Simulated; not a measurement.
# Magnetic order in a calculation of Eu

Eu (space group C2/c, No. 15). Collinear spins, LDA+U. Arrows show the moments; their direction in space is only a way to draw them. Thin lines mark a cell that repeats in the calculation.

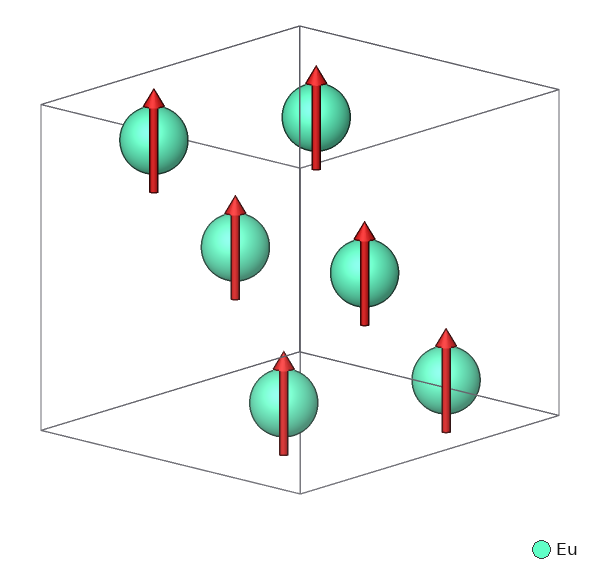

The Eu atoms carry 7.20 μB each, as the program attributes them to the atoms. All Eu moments point the same way: the order is ferromagnetic. Whether this order is the lowest in energy takes runs of other orders to tell.

The underlying crystal structure is not the ambient form of Eu, or its cell was measured under non-ambient conditions.

Measured cost: 7.2 min on 4 threads of Arm Neoverse V1, shared host (SCF, LDA+U, spin-polarised, Eu, 6 atoms, k-mesh 8×8×8, cutoff 420 eV).
